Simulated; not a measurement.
# GeSe (Pnma): how G0W0 depends on its starting point

How much of the starting functional survives in the G0W0 gap of GeSe (Pnma)?

Main program and level: unnamed code; G0W0 on several functionals, plane waves, PAW.

The database entry behind the starting cell differs from later determinations by our own check (about 0.3 % short), so it need not match the best structure at ambient conditions.

In doubt: masses and optical values from hybrid runs of this build are listed as unsure (step 4), which bears on the screening that GW takes from such a start.

### 1. The structure

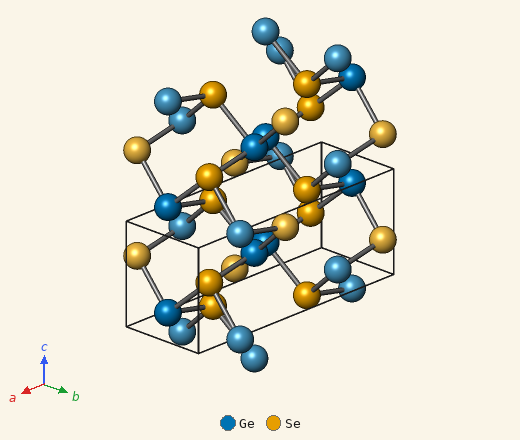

The cell as given, from a free direction (germanium blue, selenium orange). 1×1×2 cells are drawn. Some periodic images of atoms are drawn too.

The cell and positions come from the Crystallography Open Database and are kept as given unless a step says otherwise. The default PAW set here is soft_2. Its files were made with PBE.

### 2. G0W0 on PBEsol

G0W0 replaces the xc potential by the self-energy, built once from these orbitals. Only a window of levels is corrected, while the sums run over the empty bands that the input names.

This step: G0W0 on PBEsol, plane waves, PAW.

File input.yaml:

```yaml
crystal:
  lattice:
    - [10.79, 0.0, 0.0]
    - [0.0, 3.82, 0.0]
    - [0.0, 0.0, 4.38]
  atoms:
    - { symbol: Ge, position: [0.121, 0.75, 0.894] }
    - { symbol: Ge, position: [0.621, 0.75, 0.606] }
    - { symbol: Ge, position: [0.379, 0.25, 0.394] }
    - { symbol: Ge, position: [0.879, 0.25, 0.106] }
    - { symbol: Se, position: [0.852, 0.75, 0.497] }
    - { symbol: Se, position: [0.352, 0.75, 0.003] }
    - { symbol: Se, position: [0.648, 0.25, 0.997] }
    - { symbol: Se, position: [0.148, 0.25, 0.503] }
kpoints:
  mp_grid: { grid: [2, 4, 4] }
hamiltonian:
  xc: pbesol
scf:
  occupations: { method: fixed }
gw:
  n_empty_bands: 1073
  ecut_chi: 190.0
  qp_bands: [v2, c2]
  qp_kpoints: band_edges
  screening: { model: contour_deformation }
```

Command:

```sh
$ dft run input.yaml --threads 3 --pin off --max-ram 92160MiB --backend cuda --events-out ev --progress --plain --runs-dir out --devices 1 --max-vram 13GiB  # rebuilt from the run's record
```

Numbers of over 12 decimals in the logs are rounded to 6 here.

Log:

```text
GPUs: using 1 of 1 available (devices: 1).
Engine: dft, x86_64-unknown-linux-gnu
Pseudopotentials: kind: paw
Pseudopotential: Ge, paw, valence charge 14, recommended cutoff 420 eV (normal), Ge.paw
Pseudopotential: Se, paw, valence charge 16, recommended cutoff 420 eV (normal), Se.paw
Functional definition: PBEsol
  exchange = pbesol_x
  correlation = pbesol_c
device memory: the entry about to start is reckoned to put 3.3 GiB on a device that reports 34.1 GiB free (of which the cap on the GPU budget leaves the run 13.0 GiB)
GPU FFT provider: cuFFT
GPU libraries: cuBLAS 13.8.2, cuFFT 12.4.0, cuSOLVER 12.3.4
Crystal: 8 atoms, lattice volume = 180.534 Å³
Basis set: ecut = 420 eV, 3547 PW (Γ)
Bands: 72, of which v1, the nominal top of the filled ones, is band 60 counted from 1 (59 counted from 0)
Symmetry: 8 space group operations
Space group: Pnma (ITA 62), of the structure as read, at distance tolerance 5.7e-5 Å
k-points: 18 of 32
Non-local potential: Ge, projectors of the file, l = 0: 2, l = 1: 2, l = 2: 3, l = 3: 1
Non-local potential: Se, projectors of the file, l = 0: 2, l = 1: 2, l = 2: 3, l = 3: 1
PAW form: soft (Blöchl's): semilocal exchange-correlation on the pseudo side does not see the compensation charge
PAW frozen core: Ge, regenerated for the run's functional, and the local potential with it (the file was generated under x = pbe(κ = 0.804, μ = 0.219515), c = pbe(β = 0.066725))
PAW frozen core: Se, regenerated for the run's functional, and the local potential with it (the file was generated under x = pbe(κ = 0.804, μ = 0.219515), c = pbe(β = 0.066725))
PAW one-centre angular grid: Ge, 590 points (default); XC on 64 Gauss nodes
PAW one-centre angular grid: Se, 590 points (default); XC on 64 Gauss nodes
Initial density: superposition of atomic densities (neutral atoms: chi_scale 0, normalization atom), corrected by the library's trained network
Initial wavefunctions: pseudopotential atomic-orbital guess
GPU buffer pool allocated for 60750 grid points (all kernels)
GPU transforms: local potential and band sums: pruned to the plane-wave sphere, on 75×25×30
Functional: x = pbesol(κ = 0.804, μ = 0.123457), c = pbesol(β = 0.046)
SCF iter   1: F=—  HF=-38712.678703 eV  |F-HF|=—  |Δ(HF+E_count)|=         —  Δρ=2.68e-3  dr2=1.92e-2  ethr=1.77e-3  ⟨swp⟩=4.8  Hψ=3900  notcnv=0  defer=170
preconditioner: auto → Resta (q_TF=auto, 2.549 Å⁻¹)  ε∞=2.8  [insulator: Δε(μ)=0.650 eV  Ē_g=18.657 eV  n_scr=56 (ndim 8)  ℏωp=24.7 eV  f_vac=0.000  ε∞_Penn≈2.8]
SCF iter   2: F=—  HF=-38712.670879 eV  |F-HF|=—  |Δ(HF+E_count)|=   7.82e-3  Δρ=1.17e-3  dr2=2.35e-3  ethr=1.60e-5  ⟨swp⟩=3.0  Hψ=2618  notcnv=0  defer=174
SCF iter   3: F=—  HF=-38712.670882 eV  |F-HF|=—  |Δ(HF+E_count)|=   3.72e-6  Δρ=5.19e-4  dr2=4.26e-4  ethr=1.96e-6  ⟨swp⟩=2.0  Hψ=1433  notcnv=0  defer=174
SCF iter   4: F=—  HF=-38712.670934 eV  |F-HF|=—  |Δ(HF+E_count)|=   5.13e-5  Δρ=6.44e-5  dr2=7.43e-6  ethr=3.55e-7  ⟨swp⟩=2.0  Hψ=1554  notcnv=0  defer=103
SCF iter   5: F=—  HF=-38712.670937 eV  |F-HF|=—  |Δ(HF+E_count)|=   3.32e-6  Δρ=2.08e-5  dr2=5.35e-7  ethr=6.19e-9  ⟨swp⟩=2.0  Hψ=1914  notcnv=0  defer=102
SCF iter   6: F=—  HF=-38712.670938 eV  |F-HF|=—  |Δ(HF+E_count)|=   5.78e-7  Δρ=1.03e-5  dr2=1.77e-7  ethr=8.33e-11  ⟨swp⟩=8.4  Hψ=4860  notcnv=0
SCF iter   7: F=-38712.670937 eV  HF=-38712.670937 eV  |F-HF|=4.37e-11  |Δ(HF+E_count)|=   9.22e-8  Δρ=1.43e-6  dr2=3.16e-9  ethr=8.33e-11  ⟨swp⟩=3.0  Hψ=3044  notcnv=0
SCF 1 converged in 7 iterations: F = -38712.670937 eV  dr2 = 3.16e-9
  greatest PAW one-centre occupation: 1.000 electrons in one spin orbital (limit 2), on the Se atom at site 7 (counted from 0), in its partial waves of l = 2
device memory: the entry about to start is reckoned to put 4.1 GiB (of the 4.2 GiB reckoned in all, the device holds 0.1 GiB already) on a device that reports 29.3 GiB free (of which the cap on the GPU budget leaves the run 12.9 GiB)
NSCF: frozen V_eff on 18 k-points
the band table was solved once the SCF had ended and its energy, with any forces and stress, was formed, with the checks that follow a solve (4731 applications of the Hamiltonian). They found nothing against the state; the energy, forces and stress were not computed again (output.eigenvalues in the input reference)
device memory: the entry about to start is reckoned to put 8.0 GiB on a device that reports 29.3 GiB free (of which the cap on the GPU budget leaves the run 13.0 GiB)
NSCF: frozen V_eff on 18 k-points
G₀W₀ screening: q 1/18
[... further progress lines ...]
SCF converged after 7 iterations
Free energy (F): -38712.670937 eV
Harris-Foulkes:  -38712.670937 eV  (|F-HF|=4.37e-11)
Internal energy: -38712.670937 eV  (E = F + TS)
E sigma→0 (E₀):  -38712.670937 eV
Fermi energy:    8.662057 eV
--- Per-component energies (eV) ---
  E_band       = -2068.633701
  E_kinetic    = 912.951175
  E_local      = -18650.735946  (includes V_loc(G=0)·N_el)
  E_nonlocal   = -706.141471
  E_hartree    = 8686.336809
  E_xc         = -712.614660
  E_vxc        = -649.765750  (∫ρ·V_xc dr)
  E_paw        = -15369.260854  (= ΣΔE_a)
  E_vpaw       = -347.611485  (= ΣTr[D̂ρ^β])
  E_aug_tail   = -0.001235  (compensation charges beyond the density's cutoff)
  E_ewald      = -12880.910302
  E_core_change = 7.705547  (= ΣΔE_core)
  E_smearing   = -0.000000  (= −TS)
  E_closure    = -0.000000  (closes the sum)
  Σ components = -38712.670937   (vs F -38712.670937, Δ=0.00e0)
--- Band table (eV; the first three rows and the last of 18) ---
  k-point 0: bands = [... 56 lower, 7.4336, 7.6429, 7.9244, 8.6621, 9.3435, 11.3431, 11.4259, 11.4780, ... 8 higher]
  k-point 1: bands = [... 56 lower, 7.3856, 7.7351, 8.4163, 8.5307, 9.7443, 10.2209, 10.8106, 11.1374, ... 8 higher]
  k-point 2: bands = [... 56 lower, 7.7198, 7.7198, 8.3481, 8.3481, 10.0584, 10.0584, 10.8104, 10.8104, ... 8 higher]
  k-point 17: bands = [... 56 lower, 7.2527, 7.2527, 7.2527, 7.2527, 11.2561, 11.2561, 11.2561, 11.2561, ... 8 higher]
--- G₀W₀: contour deformation, 8 samples at zero and on the imaginary axis and 1 off it, 32 q-points, 1073 empty bands' worth ---
  eigenvalues of the whole cell's RPA ε∞ on this k-mesh (on a slab, of 1 + 4πα/V) = 13.5667, 14.5535, 23.2537; static W/v taken at q = 0 is 0.061667
  bands read: the sum over 1133 bands ends inside a degenerate multiplet in 14 slots, whose members it reads at an even weight; the widest, k=15: bands 1133 to 1136 (counted from 1) at 1/4 each
  gw.qp_kpoints: band_edges: 11 of 18 stored k-points solved, in 1 pass; an edge of the gap read off the rows below is read off those points alone
    valence top: of the k-points left out ik 10 came nearest to being solved in a further pass, in band 60 (counted from 1, as in the quasiparticle table): it holds the edge there only if its correction is more favourable than any solved in that band by at least 0.461 eV; those differ by 0.124 eV
    conduction bottom: of the k-points left out ik 5 came nearest to being solved in a further pass, in band 62 (counted from 1, as in the quasiparticle table): it holds the edge there only if its correction is more favourable than any solved in that band by at least 1.084 eV; those differ by 0.060 eV
    ik  band        ε_KS         Σx   Σc(E_QP)       V_xc       Z   E_QP_lin       E_QP  E_QP is
     0    59      7.9244   -16.2406     1.2905   -14.4311  0.7433     7.3991     7.4055  root
     0    60      8.6621   -16.4209     0.7946   -15.1456  0.7533     8.1774     8.1814  root
     0    61      9.3435    -8.6778    -3.5892   -12.2594  0.7714     9.3359     9.3359  root
     0    62     11.3431    -7.8878    -4.1572   -12.0352  0.7627    11.3333    11.3333  root
     1    59      8.4163   -16.6229     0.8763   -15.2642  0.7519     7.9298     7.9340  root
     1    60      8.5307   -16.3376     0.6703   -15.2078  0.7531     8.0678     8.0712  root
     1    61      9.7443    -8.7069    -3.7358   -12.4569  0.7695     9.7584     9.7584  root
     1    62     10.2209    -9.4739    -3.8045   -13.3098  0.7693    10.2524    10.2524  root
     2    59      8.3481   -15.6384     0.4000   -14.8358  0.7568     7.9429     7.9455  root
     2    60      8.3481   -15.6384     0.4000   -14.8358  0.7568     7.9429     7.9455  root
     2    61     10.0584    -9.9770    -3.5562   -13.5095  0.7678    10.0346    10.0346  root
     2    62     10.0584    -9.9770    -3.5562   -13.5095  0.7678    10.0346    10.0346  root
     3    59      7.9772   -15.8479     1.0185   -14.3296  0.7475     7.4720     7.4776  root
     3    60      8.1815   -16.1648     0.7602   -14.9202  0.7517     7.6929     7.6971  root
     3    61      9.7911    -8.6755    -3.8182   -12.5164  0.7697     9.8139     9.8139  root
     3    62      9.8606    -8.8260    -3.6865   -12.5200  0.7698     9.8681     9.8681  root
     4    59      7.7071   -15.9479     1.1526   -14.2913  0.7438     7.1974     7.2032  root
     4    60      8.0631   -16.0175     0.9313   -14.5960  0.7496     7.5681     7.5729  root
     4    61      9.7092    -9.4140    -3.7045   -13.1453  0.7709     9.7360     9.7359  root
     4    62     10.3560    -8.6285    -3.9000   -12.5491  0.7654    10.3765    10.3765  root
     6    59      7.5257   -16.1284     1.1299   -14.5013  0.7446     7.0228     7.0285  root
     6    60      7.5257   -16.1284     1.1299   -14.5013  0.7446     7.0228     7.0285  root
     6    61      9.8310    -8.3438    -3.6934   -12.0324  0.7714     9.8262     9.8262  root
     6    62      9.8310    -8.3438    -3.6934   -12.0324  0.7714     9.8262     9.8262  root
[...]
12    59      8.2563   -16.4349     0.9298   -15.0053  0.7510     7.7520     7.7567  root
    12    60      8.2563   -16.4349     0.9298   -15.0053  0.7510     7.7520     7.7567  root
    12    61     10.2414    -9.2136    -3.7943   -13.0160  0.7657    10.2495    10.2495  root
    12    62     10.2414    -9.2136    -3.7943   -13.0160  0.7657    10.2495    10.2495  root
    15    59      7.1311   -15.5132     1.1656   -13.8607  0.7407     6.6381     6.6443  root
    15    60      7.1311   -15.5132     1.1656   -13.8607  0.7407     6.6381     6.6443  root
    15    61     10.1868    -9.3735    -3.7810   -13.1591  0.7669    10.1915    10.1915  root
    15    62     10.1868    -9.3735    -3.7810   -13.1591  0.7669    10.1915    10.1915  root
```

Wall time 4 min (1 × NVIDIA H100 80GB HBM3 (shared by 6 runs) with 3 threads of AMD EPYC 7R13 (Zen 3), shared host); peak memory 5.8 GiB.

This step gave:

```yaml
bands_summed: 1133
rpa_eps_infinity_on_this_mesh_eigenvalues: 13.57, 14.55, 23.25
plane_waves_in_the_screening_matrix: 1077
q_points_in_the_mesh: 32
g0w0_gap_on_the_mesh: 1.155 eV
k_of_the_valence_top: 0, 0, 0
k_of_the_conduction_bottom: 0, 0, 0
starting_gap_on_the_mesh: 0.6815 eV
z_at_the_valence_top: 0.7533
z_at_the_conduction_bottom: 0.7714
least_direct_g0w0_gap_on_the_computed_points: 1.155 eV
```

The gap on the mesh goes from 0.68 eV to 1.15 eV, a correction of +0.47 eV. Between the two edge states, bare exchange in place of the xc potential would open the gap by 4.86 eV, and correlation takes back 4.38 eV.

### 3. G0W0 on PBE

The same correction from a different start measures what one shot leaves open.

This step: G0W0 on PBE, plane waves, PAW.

Edit input.yaml of step 2 so:

```diff
@@ -17,3 +17,3 @@
 hamiltonian:
-  xc: pbesol
+  xc: pbe
 scf:
```

Log:

```text
GPUs: using 1 of 1 available (devices: 1).
[...]
GPU FFT provider: cuFFT
GPU libraries: cuBLAS 13.8.2, cuFFT 12.4.0, cuSOLVER 12.3.4
Crystal: 8 atoms, lattice volume = 180.534 Å³
Basis set: ecut = 420 eV, 3547 PW (Γ)
Bands: 72, of which v1, the nominal top of the filled ones, is band 60 counted from 1 (59 counted from 0)
[... 1 set-up line as in the run before ...]
[...]
k-points: 18 of 32
[...]
GPU buffer pool allocated for 60750 grid points (all kernels)
[...]
SCF iter   1: F=—  HF=-39057.960856 eV  |F-HF|=—  |Δ(HF+E_count)|=         —  Δρ=1.20e-3  dr2=2.92e-3  ethr=1.77e-3  ⟨swp⟩=4.7  Hψ=3907  notcnv=0  defer=169
[...]
SCF iter   6: F=-39057.959961 eV  HF=-39057.959961 eV  |F-HF|=2.80e-8  |Δ(HF+E_count)|=   6.91e-7  Δρ=8.03e-6  dr2=8.71e-8  ethr=8.33e-11  ⟨swp⟩=8.4  Hψ=4827  notcnv=0
SCF 1 converged in 6 iterations: F = -39057.959961 eV  dr2 = 8.71e-8
[...]
NSCF: frozen V_eff on 18 k-points
[...]
G₀W₀ screening: q 1/18
[... further progress lines ...]
SCF converged after 6 iterations
Free energy (F): -39057.959961 eV
[...]
Internal energy: -39057.959961 eV  (E = F + TS)
E sigma→0 (E₀):  -39057.959961 eV
Fermi energy:    8.793721 eV
[...]
--- Band table (eV; the first three rows and the last of 18) ---
  k-point 0: bands = [... 56 lower, 7.5557, 7.7794, 8.0614, 8.7937, 9.5286, 11.5444, 11.6368, 11.6587, ... 8 higher]
  k-point 1: bands = [... 56 lower, 7.5078, 7.8733, 8.5459, 8.6624, 9.9320, 10.4118, 10.9888, 11.2972, ... 8 higher]
  k-point 2: bands = [... 56 lower, 7.8805, 7.8805, 8.4950, 8.4950, 10.2372, 10.2372, 10.9857, 10.9857, ... 8 higher]
  k-point 17: bands = [... 56 lower, 7.3853, 7.3853, 7.3853, 7.3853, 11.4481, 11.4481, 11.4481, 11.4481, ... 8 higher]
[...]
0    59      8.0614   -16.3148     1.3420   -14.3697  0.7442     7.4496     7.4584  root
     0    60      8.7937   -16.4935     0.8449   -15.0888  0.7540     8.2286     8.2339  root
     0    61      9.5286    -8.6635    -3.5685   -12.1042  0.7722     9.4010     9.4008  root
     0    62     11.5444    -7.9055    -4.1371   -11.9070  0.7630    11.4091    11.4087  root
     1    59      8.5459   -16.6621     0.9178   -15.1857  0.7527     7.9816     7.9872  root
     1    60      8.6624   -16.4026     0.7253   -15.1380  0.7538     8.1182     8.1230  root
     1    61      9.9320    -8.7047    -3.7103   -12.3092  0.7703     9.8263     9.8261  root
     1    62     10.4118    -9.4416    -3.7959   -13.1510  0.7701    10.3254    10.3253  root
[...]
15    59      7.2763   -15.5597     1.2135   -13.7629  0.7418     6.6841     6.6930  root
    15    60      7.2763   -15.5597     1.2135   -13.7629  0.7418     6.6841     6.6930  root
    15    61     10.3731    -9.3487    -3.7604   -12.9991  0.7678    10.2633    10.2631  root
    15    62     10.3731    -9.3487    -3.7604   -12.9991  0.7678    10.2633    10.2631  root
```

Elapsed: 2.6 min, on 1 × NVIDIA H100 80GB HBM3 (shared by 6 runs) with 3 threads; peak memory 5.8 GiB.

Numbers from this step:

* bands summed: 1133
* RPA ε∞ on this mesh (eigenvalues): 13.15, 14.09, 21.59
* plane waves in the screening matrix: 1077
* q-points in the mesh: 32
* G0W0 gap on the mesh: 1.167 eV
* k of the valence top: 0, 0, 0
* k of the conduction bottom: 0, 0, 0
* starting gap on the mesh: 0.7349 eV
* Z at the valence top: 0.7540
* Z at the conduction bottom: 0.7722
* least direct G0W0 gap on the computed points: 1.167 eV

Against the run with 2×4×4 mesh, 1073 empty bands, screening to 190 eV on PBEsol, the gap moves by +0.012 eV, while the start moved by +0.05 eV.

### 4. G0W0 on HSE06

This step: G0W0 on HSE06, plane waves, PAW.

Edit input.yaml of step 3 so:

```diff
@@ -17,3 +17,3 @@
 hamiltonian:
-  xc: pbe
+  xc: hse06
 scf:
```

Log:

```text
GPUs: using 1 of 1 available (devices: 1).
[...]
davidson cushion auto → on  (no smearing: the cushion is to keep the highest requested band from converging to the state above it; pin scf.eigensolver.cushion to override)
[...]
GPU FFT provider: cuFFT
GPU libraries: cuBLAS 13.8.2, cuFFT 12.4.0, cuSOLVER 12.3.4
Crystal: 8 atoms, lattice volume = 180.534 Å³
Basis set: ecut = 420 eV, 3547 PW (Γ)
[...]
1    61     10.1461    -8.3999    -3.6779   -11.8864  0.7938     9.9551     9.9547  root
     1    62     10.6622    -9.1153    -3.8063   -12.7328  0.7935    10.4738    10.4735  root
[...]
15    59      6.8213   -15.5296     1.1201   -14.1229  0.7693     6.5336     6.5348  root
    15    60      6.8213   -15.5296     1.1201   -14.1229  0.7693     6.5336     6.5348  root
    15    61     10.5956    -8.9540    -3.7297   -12.4853  0.7915    10.3977    10.3973  root
    15    62     10.5956    -8.9540    -3.7297   -12.4853  0.7915    10.3977    10.3973  root
[key lines of the parts left out:]
Free energy (F): -39066.972655 eV
Fermi energy:    8.459093 eV
```

The job ended after 7.8 min (1 × NVIDIA H100 80GB HBM3 (shared by 6 runs) with 3 threads; peak memory 6 GiB).

This step gave:

```
bands summed                                 : 1133
RPA ε∞ on this mesh (eigenvalues)            : 10.47, 11.06, 14.14
plane waves in the screening matrix          : 1077
G0W0 gap on the mesh                         : 1.368 eV
k of the valence top                         : 0, 0, 0
k of the conduction bottom                   : 0, 0, 0
starting gap on the mesh                     : 1.244 eV
least direct G0W0 gap on the computed points : 1.368 eV
```

Against the run with 2×4×4 mesh, 1073 empty bands, screening to 190 eV on PBE, the gap moves by +0.20 eV, while the start moved by +0.51 eV.

### 5. The starts together

All on the 2×4×4 mesh with 1073 empty bands and screening to 190 eV. Times are wall times on 1 × NVIDIA H100 80GB HBM3 (shared by 6 runs) with 3 threads of AMD EPYC 7R13 (Zen 3), shared host, good to a factor of about two.

```tsv
start	starting gap (eV)	shift (eV)	G0W0 gap (eV)	RPA ε∞ (harmonic mean)	Z (valence, conduction)	time
PBEsol	0.68	+0.47	1.15	16.18	0.75, 0.77	4 min
PBE	0.73	+0.43	1.17	15.52	0.75, 0.77	2.6 min
HSE06	1.24	+0.12	1.37	11.69	0.78, 0.80	7.8 min
```

The parts of the quasiparticle energy at the two band edges (eV; QP = start + Σx + Σc − Vxc):

```tsv
run	edge	start	Σx	Σc	Vxc	Z	QP
PBEsol	valence top	8.66	-16.42	0.79	-15.15	0.75	8.18
PBEsol	conduction bottom	9.34	-8.68	-3.59	-12.26	0.77	9.34
PBE	valence top	8.79	-16.49	0.84	-15.09	0.75	8.23
PBE	conduction bottom	9.53	-8.66	-3.57	-12.10	0.77	9.40
HSE06	valence top	8.46	-16.52	0.81	-15.40	0.78	8.15
HSE06	conduction bottom	9.70	-8.38	-3.56	-11.75	0.80	9.51
```

For a hybrid start, Vxc holds its share of exact exchange.

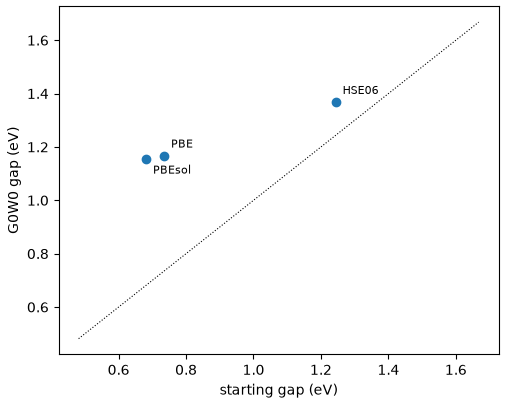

G0W0 gap against starting gap; on the dotted line the correction would vanish.

### 6. Results

| Property | Result |
| --- | --- |
| G0W0@PBEsol | 1.15 eV (start 0.68 eV) |
| G0W0@PBE | 1.17 eV (start 0.73 eV) |
| G0W0@HSE06 | 1.37 eV (start 1.24 eV) |
| known limits | not at the basis limit; no spin-orbit coupling; coarse k mesh |

**Reading.** The starting gaps span 0.56 eV and the G0W0 gaps 0.21 eV. Between PBEsol and HSE06, 0.21 eV of the 0.56 eV survives, 38 %. HSE06 screens less than PBEsol (ε∞ 11.69 against 16.18). Of the 0.21 eV by which its G0W0 gap is higher, the correlation part gives +0.02 eV, and exchange with the one-particle terms, which follow the orbitals, +0.20 eV. The smallest correction, +0.12 eV, is on HSE06, the start nearest to reproducing itself. Bands and cutoff are finite, so the gap is not at the basis limit. The miss can reach some tenths of an eV and take either sign; the mesh is an error of its own. The 2×4×4 mesh is coarse for this cell (its supercell is 15 Å along the shortest edge). The RPA ε∞ on it, from the PBEsol start, is 13.57, 14.55 and 23.25; such meshes misread the long-range screening, most where the gap is narrow. The many-body steps are scalar-relativistic: spin-orbit coupling is not in them.

[Paths, hosts, dates, memory and timing lines, banners, echoed tables and standing remarks are left out of the program output.]

[Logs are printed without paths, hosts, clocks, repeated set-up lines and the standing remarks that a program may print on its own settings, such as how far it seeks lower states.]

[Runs of the session that timed out or met a known fault of the program may be left out.]

[Cells called generated may have been cut or substituted from an entry of the Crystallography Open Database or the Materials Project.]

[Hosts, paths, dates, database ids (printed as entryN), source tags and the programs' standing remarks are cut or masked in the printed files.]
